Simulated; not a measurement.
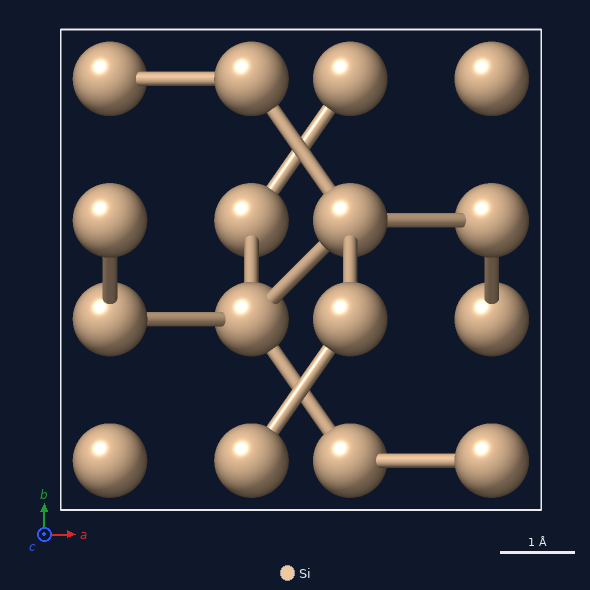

Ball-and-stick drawing of the structure, looking along the c axis. Thin lines show the conventional unit cell, with boundary atoms drawn in all their periodic places.

Unit-cell dimensions: a = 6.55 Å, b = 6.55 Å, c = 6.55 Å, α = 90.00°, β = 90.00°, γ = 90.00°.

The composition is Si.

Give the crystal system and centring.

Body-centred cubic.

What lies around Si?

Each Si has four Si in a distorted tetrahedral arrangement at about 2.3 Å.

Does the bonding give isolated units, chains, sheets or a framework?

The bonds build a three-dimensional framework.

Its origin is a structure as deposited in the Crystallography Open Database. The cell was then strained or its atoms displaced on purpose. The atoms were relaxed in a fixed cell with DFT, PBE, plane-wave PAW, scalar-relativistic, frozen cores.

At this level of theory the cell isn't at rest (compressed, at 5 GPa), so its distances can differ from those at equilibrium, the more so the softer the solid.

The run behind this (8 atoms in its input) took 94 s of wall time on one thread of Intel Xeon at 2.5 GHz (Skylake/Cascade Lake), with a peak memory of 0.5 GiB. The host was shared, and the program was a development build.
